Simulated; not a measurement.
# Tc of Pd (Fm-3m) from its phonons

What Tc do the phonons of Pd (Fm-3m) give, and how does it depend on μ*? The cell shown first is a relaxed one, from steps not shown here.

Calculated with an electronic-structure code; DFT PBE, scalar-relativistic, plane waves, PAW; PAW set soft_1.

### 1. The cell after earlier relaxation steps

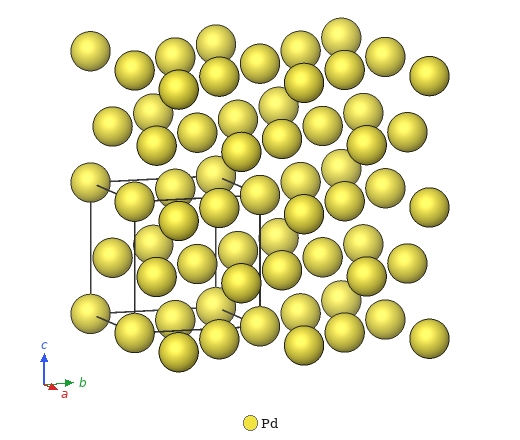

Start, viewed slightly off an axis; palladium yellow. 2×2×2 cells are drawn. This picture shows the conventional cell, with its axes. Some periodic images of atoms are drawn too.

Coordinates:

```cif
data_structure
_symmetry_space_group_name_H-M 'P 1'
_symmetry_Int_Tables_number 1
_cell_length_a 2.7892
_cell_length_b 2.7892
_cell_length_c 2.7892
_cell_angle_alpha 60.000
_cell_angle_beta 60.000
_cell_angle_gamma 60.000
_cell_volume 15.34
loop_
_atom_site_label
_atom_site_type_symbol
_atom_site_fract_x
_atom_site_fract_y
_atom_site_fract_z
_atom_site_occupancy
Pd1 Pd 0.00000 0.00000 0.00000 1
```

### 2. Electron–phonon run: q 6×6×6, k 18×18×18, scattering 24×24×24

The run that gives the couplings also evaluates McMillan's and Allen and Dynes's formulas and, where asked, the Eliashberg equations, over a range of μ*.

Input file input.yaml:

```yaml
crystal:
  lattice:
    - [0.0, 1.972270695, 1.972270695]
    - [1.972270695, 0.0, 1.972270695]
    - [1.972270695, 1.972270695, 0.0]
  atoms:
    - { symbol: Pd, position: [0.0, 0.0, 0.0] }
kpoints:
  mp_grid: { grid: [18, 18, 18] }
hamiltonian:
  xc: pbe
  pseudopotentials: { kind: paw, paw: { folder: soft_1 } }
scf:
  occupations: { method: methfessel_paxton, width: 0.2 }
output:
  eigenvalues: true
phonons:
  method: dfpt
  qmesh: [6, 6, 6]
  temperatures: { t_max: 1000, t_step: 50 }
  qpath:
    path:
      - [[0.0, 0.0, 0.0], [0.5, 0.0, 0.5], [0.625, 0.25, 0.625]]
      - [[0.375, 0.375, 0.75], [0.0, 0.0, 0.0], [0.5, 0.5, 0.5], [0.5, 0.25, 0.75], [0.5, 0.0, 0.5]]
    npoints: 6
  electrical_resistivity:
    mesh: [24, 24, 24]
    temperatures: [20.0, 50.0, 80.0, 100.0, 150.0, 200.0, 273.0, 300.0, 400.0, 500.0, 600.0, 800.0]
  superconductivity: { mesh: [24, 24, 24] }
```

Started as:

```sh
dft run input.yaml --threads 16 --pin off --max-ram 92160MiB --backend cuda --events-out ev --progress --plain --runs-dir out --max-vram 78GiB
```

Numbers of over 12 decimals in the logs are rounded to 6 here.

The program printed:

```text
Engine: dft, aarch64-unknown-linux-gnu
Pseudopotentials: kind: paw
Pseudopotential: Pd, paw, valence charge 18, recommended cutoff 420 eV (normal), soft_1/Pd.paw
Functional definition: PBE
  parameter kappa = 0.804
  parameter beta = 0.066725
  exchange = pbe_x(kappa = kappa, mu = beta*pi^2/3)
  correlation = pbe_c(beta = beta)
[...]
Crystal: 1 atoms, lattice volume = 15.344 Å³
Basis set: ecut = 420 eV, 307 PW (Γ), exchange–correlation on 40×40×40 points (8 copies of the dense FFT grid, shifted against one another)
Bands: 13, of which v1, the nominal top of the filled ones, is band 9 counted from 1 (8 counted from 0)
Symmetry: 48 space group operations
k-points: 195 of 5832
Non-local potential: Pd, projectors of the file, l = 0: 2, l = 1: 2, l = 2: 2, l = 3: 1
PAW form: soft (Blöchl's): semilocal exchange-correlation on the pseudo side does not see the compensation charge
PAW one-centre angular grid: Pd, 590 points (default); XC on 64 Gauss nodes
Initial density: superposition of atomic densities (chi_scale 0.1, normalization cell)
Initial wavefunctions: pseudopotential atomic-orbital guess
[...]
Functional: x = pbe(κ = 0.804, μ = 0.219515), c = pbe(β = 0.066725)
SCF iter   1: F=—  HF=-6973.844904 eV  |F-HF|=—  |Δ(HF+E_count)|=         —  Δρ=1.53e-1  dr2=3.67e0  ethr=3.10e-3  ⟨swp⟩=4.6  Hψ=12274  notcnv=0
preconditioner: auto → none  [metal: Δε(μ)=0.003 eV  Ē_g=13.230 eV  σ=0.200 eV  W_gap=0.01  n_scr=8 (ndim 8)  ℏωp=30.0 eV  f_vac=0.000  D(μ)=2.40/eV (n_scr^D=50)  sad-step TF]
SCF iter   2: F=—  HF=-6972.989938 eV  |F-HF|=—  |Δ(HF+E_count)|=   8.55e-1  S|Δr|=    0.00e0  Δρ=5.23e-2  dr2=3.73e-1  ethr=3.10e-3  ⟨swp⟩=2.9  Hψ=6545  notcnv=0
[...]
SCF iter   8: F=-6972.909867 eV  HF=-6972.909867 eV  |F-HF|=9.09e-13  |Δ(HF+E_count)|=  8.55e-11  S|Δr|=    0.00e0  Δρ=4.07e-8  dr2=1.40e-13  ethr=1.00e-12  ⟨swp⟩=5.0  Hψ=10498  notcnv=0
SCF 1 converged in 8 iterations: F = -6972.909867 eV  dr2 = 1.40e-13
  greatest PAW one-centre occupation: 0.999 electrons in one spin orbital (limit 2), on the Pd atom at site 0 (counted from 0), in its partial waves of l = 0
[...]
NSCF: frozen V_eff on 195 k-points, pencils in batches of 32, up to order 52
[...]
NSCF: frozen V_eff on 195 k-points
[...]
DFPT response loops at q = (0, 0, 0) (fractional): preconditioner auto → Kerker (q_TF=auto, 2.802 Å⁻¹) (partly filled bands, converged f_vac=0.000); β = 1.00, the filter's whole step (`scf.mixing.beta` (0.50) is not read by the response loops under this deck's `scf.mixing.preconditioner`; to damp them name `kerker` or `kerker_dos`, under which they read `scf.mixing.beta`, and type it under 1.00, their step now; both keys bind the ground state too); Anderson in place of MSR1; while a model of the screening serves, it and β = 1 on shorter waves in the place of filter and β
[...]
NSCF: frozen V_eff on 195 k-points
[...]
DFPT response loops at q = (0, 0, 0.166667) (fractional): mixed as the last ones told, above
[...]
DFPT response loops at q = (0, 0, 0.333333) (fractional): mixed as the last ones told, above
[...]
DFPT response loops at q = (0, 0, -0.5) (fractional): mixed as the last ones told, above
[...]
DFPT response loops at q = (0, 0.166667, 0.166667) (fractional): mixed as the last ones told, above
[...]
DFPT response loops at q = (0, 0.166667, 0.333333) (fractional): mixed as the last ones told, above
[...]
DFPT response loops at q = (0, 0.166667, -0.5) (fractional): mixed as the last ones told, above
[...]
DFPT response loops at q = (0, 0.166667, -0.333333) (fractional): mixed as the last ones told, above
[...]
DFPT response loops at q = (0, 0.166667, -0.166667) (fractional): mixed as the last ones told, above
[...]
DFPT response loops at q = (0, 0.333333, 0.333333) (fractional): mixed as the last ones told, above
[...]
DFPT response loops at q = (0, 0.333333, -0.5) (fractional): mixed as the last ones told, above
[...]
DFPT response loops at q = (0, 0.333333, -0.333333) (fractional): mixed as the last ones told, above
[...]
DFPT response loops at q = (0, -0.5, -0.5) (fractional): mixed as the last ones told, above
[...]
SCF 2 converged in 8 iterations: F = -6972.909867 eV  dr2 = 1.45e-13
[...]
SCF converged after 8 iterations
[...]
Hall coefficient in a weak field at 50 K (a third of the trace): -4.117e-11 m³/C (as a tensor it moves by 8.0 % between the two finest meshes); by each state's relaxation time: -3.477e-11 m³/C; by a constant relaxation time: -1.396e-10 m³/C
  mean free path at 80 K (of a tensor a third of its trace): 40.7 nm by what each carries, 24.2 by the Fermi surface alone
  Hall coefficient in a weak field at 80 K (a third of the trace): -2.742e-11 m³/C (as a tensor it moves by 19.0 % between the two finest meshes); by each state's relaxation time: -2.449e-11 m³/C; by a constant relaxation time: -1.393e-10 m³/C
  mean free path at 100 K (of a tensor a third of its trace): 26.6 nm by what each carries, 16.6 by the Fermi surface alone
  Hall coefficient in a weak field at 100 K (a third of the trace): -2.318e-11 m³/C (as a tensor it moves by 24.6 % between the two finest meshes); by each state's relaxation time: -2.150e-11 m³/C; by a constant relaxation time: -1.392e-10 m³/C
  mean free path at 150 K (of a tensor a third of its trace): 14.7 nm by what each carries, 9.46 by the Fermi surface alone
  Hall coefficient in a weak field at 150 K (a third of the trace): -1.982e-11 m³/C (as a tensor it moves by 31.3 % between the two finest meshes); by each state's relaxation time: -1.939e-11 m³/C; by a constant relaxation time: -1.390e-10 m³/C
  mean free path at 200 K (of a tensor a third of its trace): 10.6 nm by what each carries, 6.76 by the Fermi surface alone
  Hall coefficient in a weak field at 200 K (a third of the trace): -2.018e-11 m³/C (as a tensor it moves by 31.0 % between the two finest meshes); by each state's relaxation time: -2.014e-11 m³/C; by a constant relaxation time: -1.389e-10 m³/C
  mean free path at 273 K (of a tensor a third of its trace): 7.94 nm by what each carries, 4.87 by the Fermi surface alone
  Hall coefficient in a weak field at 273 K (a third of the trace): -2.307e-11 m³/C (as a tensor it moves by 25.4 % between the two finest meshes); by each state's relaxation time: -2.323e-11 m³/C; by a constant relaxation time: -1.387e-10 m³/C
  mean free path at 300 K (of a tensor a third of its trace): 7.36 nm by what each carries, 4.44 by the Fermi surface alone
  Hall coefficient in a weak field at 300 K (a third of the trace): -2.457e-11 m³/C (as a tensor it moves by 22.9 % between the two finest meshes); by each state's relaxation time: -2.476e-11 m³/C; by a constant relaxation time: -1.387e-10 m³/C
  mean free path at 400 K (of a tensor a third of its trace): 6.11 nm by what each carries, 3.39 by the Fermi surface alone
  Hall coefficient in a weak field at 400 K (a third of the trace): -3.211e-11 m³/C (as a tensor it moves by 19.1 % between the two finest meshes); by each state's relaxation time: -3.227e-11 m³/C; by a constant relaxation time: -1.384e-10 m³/C
  mean free path at 500 K (of a tensor a third of its trace): 5.84 nm by what each carries, 2.82 by the Fermi surface alone
  Hall coefficient in a weak field at 500 K (a third of the trace): -4.852e-11 m³/C (as a tensor it moves by 12.4 % between the two finest meshes); by each state's relaxation time: -4.648e-11 m³/C; by a constant relaxation time: -1.379e-10 m³/C
  mean free path at 600 K (of a tensor a third of its trace): 6.12 nm by what each carries, 2.48 by the Fermi surface alone
  Hall coefficient in a weak field at 600 K (a third of the trace): -7.337e-11 m³/C (as a tensor it moves by 10.3 % between the two finest meshes); by each state's relaxation time: -6.675e-11 m³/C; by a constant relaxation time: -1.373e-10 m³/C
  mean free path at 800 K (of a tensor a third of its trace): 7.59 nm by what each carries, 2.13 by the Fermi surface alone
  Hall coefficient in a weak field at 800 K (a third of the trace): -1.441e-10 m³/C (as a tensor it moves by 9.7 % between the two finest meshes); by each state's relaxation time: -1.220e-10 m³/C; by a constant relaxation time: -1.354e-10 m³/C
  the resistivity times a path that all electrons share, by the Fermi surface of the deck's mesh alone (a third of the trace): 4.244e-16 Ω·m²
  not converged in the mesh (λ; λ_tr; the resistivity at 20 K by 7.42 %; the resistivity at 50 K by 10.31 %; the resistivity at 80 K by 11.08 %; the resistivity at 100 K by 11.03 %; the resistivity at 150 K by 10.33 %; the resistivity at 200 K by 9.62 %; the resistivity at 273 K by 8.91 %; the resistivity at 300 K by 8.75 %; the resistivity at 400 K by 8.42 %; the resistivity at 500 K by 8.01 %; the resistivity at 60 [...]
  vibrations of 216 cells: unjudged by the run; compare a larger repeat
  the changes of the potential over all sites missed a rigid shift's by 0.00 % (the site terms' by 0.00 %)
  at the force constants' own smearing the fine mesh and the k-points of their solves give squared frequencies that differ by 3.8 % of the larger at the most, at (0, 0.3333, -0.3333)
--- Superconductivity: potentials and phonons of a 6×6×6 supercell ---
           mesh         λ    ħω_log (meV)  μ* declared at (meV)
       24×24×24    0.3583          12.117               14.407
       12×12×12    0.3792          12.372               14.577
          6×6×6    0.3015          13.288               15.051
  λ by the species' shares of the modes' patterns: Pd 0.3583
  with the Fermi level up to 26.7 meV (the hardest mode) off, states and modes as they are: density of states 1.1873 to 1.7946 /eV of one spin and cell, λ 0.3120 to 0.4190
  transition temperature on the deck's mesh (K), isotropic and anisotropic, restricted to the Fermi surface (FSR) and over the full bandwidth (FBW), and the last with the density of states resolved in a narrower window:
        μ*   McMillan   Allen–Dynes      iso. FSR      iso. FBW    aniso. FSR    aniso. FBW  narrow window
      0.08      0.517         0.525         0.469         0.470         0.735         0.738          0.736
      0.10      0.295         0.299         0.259         0.259         0.469         0.470          0.470
      0.12      0.148         0.150         0.126         0.126         0.282         0.282          0.282
      0.13      0.098         0.099    none_found    none_found         0.212         0.212          0.212
      0.14      0.062         0.063    none_found    none_found         0.157         0.157          0.157
      0.16      0.020         0.020    none_found    none_found    none_found    none_found     none_found
      0.20      0.000         0.000    none_found    none_found    none_found    none_found     none_found
  none_found: no transition down to 0.1 K
  isotope coefficients −∂ln Tc/∂ln M under μ* = 0.13, the force constants as they are, of the isotropic transitions restricted to the Fermi surface and over the full bandwidth: Pd - and -
  gaps at the Fermi level over the full bandwidth under μ* = 0.1, 0.118 K: 0.028 to 0.198 meV
  gaps at the Fermi level over the full bandwidth under μ* = 0.13, 0.053 K: 0.009 to 0.095 meV
  not converged in the mesh (λ, the transition temperature): between neighbouring meshes, the two finest first, λ moves by 5.84 % and 20.48 % and the anisotropic transition temperature over the full bandwidth at μ* = 0.13 by 85.67 % and 55.51 %; converged means that the two finest part by at most 2.00 % and 5.00 %
  vibrations of 216 cells: unjudged by the run; compare a larger repeat
  the changes of the potential over all sites missed a rigid shift's by 0.00 % (the site terms' by 0.00 %)
  at the force constants' own smearing the fine mesh and the k-points of their solves give squared frequencies that differ by 3.8 % of the larger at the most, at (0, 0.3333, -0.3333)
```

It took 70 s on 1 × NVIDIA GB200 with 16 threads of Arm Neoverse V2, shared host; peak memory 4.4 GiB.

The column dr2 measures how far the density is from self-consistency, as an energy; F and HF (Harris–Foulkes) agree once it is small.

This step gave:

```yaml
volume_per_atom: 15.34 Å³/atom
metallic_on_mesh: yes
gap_on_the_k_mesh: 0 eV
zero_point_energy: 0.02583 eV/cell
share_of_imaginary_modes_in_the_plain_interpolation_between_solved_wavevectors: 0
highest_frequency_solved_or_plainly_interpolated: 216.1 cm⁻¹
debye_temperature_second_moment: 271 K
resistivity_at_300_k: 9.562 μΩ cm
coupling_constant_lambda: 0.3583
density_of_states_at_the_fermi_level: 1.383 states/eV a spin and cell
log_mean_phonon_energy_omega_log: 12.12 meV
transport_coupling_constant_lambda_tr: 0.4761, 0.4761, 0.4761 (xx, yy, zz)
drude_plasma_energy: 7.142, 7.142, 7.142 eV (xx, yy, zz)
resistivity_times_mean_free_path: 4.244, 4.244, 4.244 × 10⁻¹⁶ Ω m² (xx, yy, zz)
second_moment_phonon_energy_omega: 14.41 meV
coupling_lambda_by_branch: 0.213, 0.101, 0.0444 (branches by rank of frequency)
```

An empty cell: under 1 mK by a formula, or no transition down to the floor of the Eliashberg search. Transition temperatures:

```tsv
μ*	McMillan Tc (K)	Allen–Dynes Tc (K)	isotropic Fermi-surface Tc (K)	isotropic full bandwidth Tc (K)	anisotropic Fermi-surface Tc (K)	anisotropic full bandwidth Tc (K)	anisotropic narrow window Tc (K)
0.08	0.517	0.525	0.469	0.47	0.735	0.738	0.736
0.1	0.295	0.299	0.259	0.259	0.469	0.47	0.47
0.12	0.148	0.15	0.126	0.126	0.282	0.282	0.282
0.13	0.0982	0.0993	-	-	0.212	0.212	0.212
0.14	0.0618	0.0625	-	-	0.157	0.157	0.157
0.16	0.0199	0.0201	-	-	-	-	-
0.2	-	-	-	-	-	-	-
```

### 3. Resistivity: q 6×6×6, k 24×24×24, scattering 32×32×32

The next rung changes the k mesh of the density and its response; the scattering mesh, which samples the Fermi surface.

Changes to input.yaml since step 2:

```diff
@@ -8,3 +8,3 @@
 kpoints:
-  mp_grid: { grid: [18, 18, 18] }
+  mp_grid: { grid: [24, 24, 24] }
 hamiltonian:
@@ -26,4 +26,4 @@
   electrical_resistivity:
-    mesh: [24, 24, 24]
+    mesh: [32, 32, 32]
     temperatures: [20.0, 50.0, 80.0, 100.0, 150.0, 200.0, 273.0, 300.0, 400.0, 500.0, 600.0, 800.0]
-  superconductivity: { mesh: [24, 24, 24] }
+  superconductivity: { mesh: [32, 32, 32] }
```

The program printed:

```text
[...]
Crystal: 1 atoms, lattice volume = 15.344 Å³
Basis set: ecut = 420 eV, 307 PW (Γ), exchange–correlation on 40×40×40 points (8 copies of the dense FFT grid, shifted against one another)
Bands: 13, of which v1, the nominal top of the filled ones, is band 9 counted from 1 (8 counted from 0)
Symmetry: 48 space group operations
k-points: 413 of 13824
[...]
SCF iter   1: F=—  HF=-6973.845466 eV  |F-HF|=—  |Δ(HF+E_count)|=         —  Δρ=1.53e-1  dr2=3.69e0  ethr=3.10e-3  ⟨swp⟩=4.7  Hψ=25973  notcnv=0
[...]
SCF iter   2: F=—  HF=-6972.985709 eV  |F-HF|=—  |Δ(HF+E_count)|=   8.60e-1  S|Δr|=    0.00e0  Δρ=5.20e-2  dr2=3.69e-1  ethr=3.10e-3  ⟨swp⟩=2.9  Hψ=13857  notcnv=0
[...]
SCF iter   8: F=-6972.907665 eV  HF=-6972.907665 eV  |F-HF|=9.09e-13  |Δ(HF+E_count)|=  8.09e-11  S|Δr|=    0.00e0  Δρ=4.36e-8  dr2=2.08e-13  ethr=1.00e-12  ⟨swp⟩=5.0  Hψ=21517  notcnv=0
SCF 1 converged in 8 iterations: F = -6972.907665 eV  dr2 = 2.08e-13
[...]
NSCF: frozen V_eff on 413 k-points, pencils in batches of 32, up to order 52
[...]
NSCF: frozen V_eff on 413 k-points
[...]
SCF 2 converged in 8 iterations: F = -6972.907665 eV  dr2 = 2.11e-13
[...]
SCF converged after 8 iterations
[...]
vibrations of 216 cells: unjudged by the run; compare a larger repeat
[...]
--- Superconductivity: potentials and phonons of a 6×6×6 supercell ---
           mesh         λ    ħω_log (meV)  μ* declared at (meV)
       32×32×32    0.3581          11.906               14.254
       16×16×16    0.3642          11.973               14.250
          8×8×8    0.3532          12.486               14.598
  λ by the species' shares of the modes' patterns: Pd 0.3581
[...]
0.08      0.507         0.515         0.459         0.460         0.721         0.722          0.721
      0.10      0.289         0.293         0.253         0.253         0.460         0.460          0.460
      0.12      0.145         0.147         0.123         0.123         0.276         0.275          0.276
      0.13      0.096         0.097    none_found    none_found         0.208         0.207          0.208
      0.14      0.060         0.061    none_found    none_found         0.154         0.153          0.154
      0.16      0.019         0.020    none_found    none_found    none_found    none_found     none_found
      0.20      0.000         0.000    none_found    none_found    none_found    none_found     none_found
  none_found: no transition down to 0.1 K
[...]
not converged in the mesh (the transition temperature): between neighbouring meshes, the two finest first, λ moves by 1.69 % and 3.03 % and the anisotropic transition temperature over the full bandwidth at μ* = 0.13 by 20.81 % and 41.71 %; converged means that the two finest part by at most 2.00 % and 5.00 %
  vibrations of 216 cells: unjudged by the run; compare a larger repeat
[...]
```

Wall time 2.4 min (1 × NVIDIA GB200 with 16 threads); peak memory 10 GiB.

This step gave:

* zero-point energy: 0.02566 eV/cell
* highest frequency, solved or plainly interpolated: 215.6 cm⁻¹
* Debye temperature (second moment): 269 K
* resistivity at 300 K: 9.895 μΩ cm
* coupling constant λ: 0.3581
* density of states at the Fermi level: 1.373 states/eV a spin and cell
* log mean phonon energy ħω_log: 11.91 meV
* transport coupling constant λ_tr: 0.4778, 0.4778, 0.4778 (xx, yy, zz)
* Drude plasma energy: 7.031, 7.031, 7.031 eV (xx, yy, zz)
* resistivity times mean free path: 4.304, 4.304, 4.304 × 10⁻¹⁶ Ω m² (xx, yy, zz)
* second-moment phonon energy ħω₂: 14.25 meV
* coupling λ by branch: 0.214, 0.101, 0.0437 (branches by rank of frequency)

An empty cell: under 1 mK by a formula, or no transition down to the floor of the Eliashberg search. Transition temperatures:

```tsv
μ*	McMillan Tc (K)	Allen–Dynes Tc (K)	isotropic Fermi-surface Tc (K)	isotropic full bandwidth Tc (K)	anisotropic Fermi-surface Tc (K)	anisotropic full bandwidth Tc (K)	anisotropic narrow window Tc (K)
0.08	0.507	0.515	0.459	0.46	0.721	0.722	0.721
0.1	0.289	0.293	0.253	0.253	0.46	0.46	0.46
0.12	0.145	0.147	0.123	0.123	0.276	0.275	0.276
0.13	0.0961	0.0973	-	-	0.208	0.207	0.208
0.14	0.0605	0.0612	-	-	0.154	0.153	0.154
0.16	0.0194	0.0196	-	-	-	-	-
0.2	-	-	-	-	-	-	-
```

Between step 2 and this run (k-mesh 24×24×24 and scattering mesh 32×32×32) the value for the log mean phonon energy ħω_log moves from 12.1 meV to 11.9 meV.

(Part 1 of 2 ends here.)

[Logs are printed without paths, hosts, clocks, repeated set-up lines and the standing remarks that a program may print on its own settings, such as how far it seeks lower states.]

[Hosts, paths, dates, database ids (printed as entryN), source tags and the programs' standing remarks are cut or masked in the printed files.]
